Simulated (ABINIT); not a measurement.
# Atoms in CaRh₂P₂

CaRh₂P₂, tetragonal, space group I4/mmm (No. 139), a = 3.982 Å and c = 9.659 Å. This is the relaxed structure, by PBEsol in ABINIT.

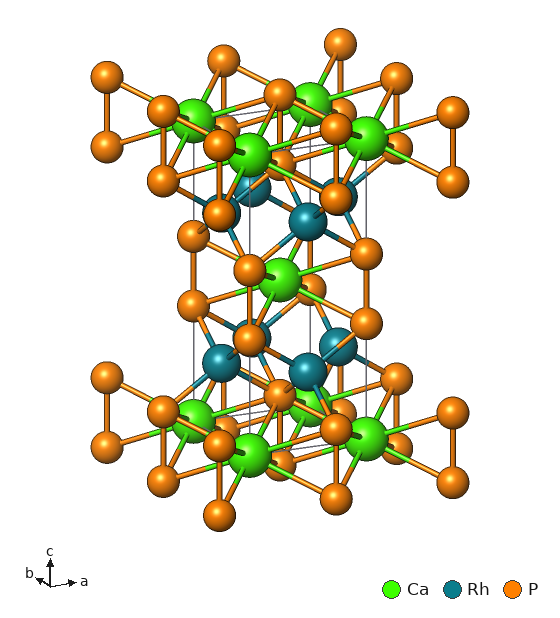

Atoms beyond the cell are drawn where they complete the neighbours of those inside.

Around each Ca lie eight P, 3.03 Å away. Each Rh has four P neighbours, 2.38 Å away, at the corners of a tetrahedron. The RhP₄ tetrahedra share edges and corners with one another. Each P is bound to four Ca, one P and four Rh. Taken together, the bonds run through the whole crystal in three dimensions.

The conventional cell holds 2 formula units in 153.2 Å³, which makes a density of 6.67 g/cm³.

Cost of the run (ABINIT, relax cell and atoms, PBEsol, CaP2Rh2, 5 atoms, k-mesh 10×10×10, cutoff 544.2 eV): 14 min of wall time on 4 MPI ranks of Arm Neoverse V2, shared host.
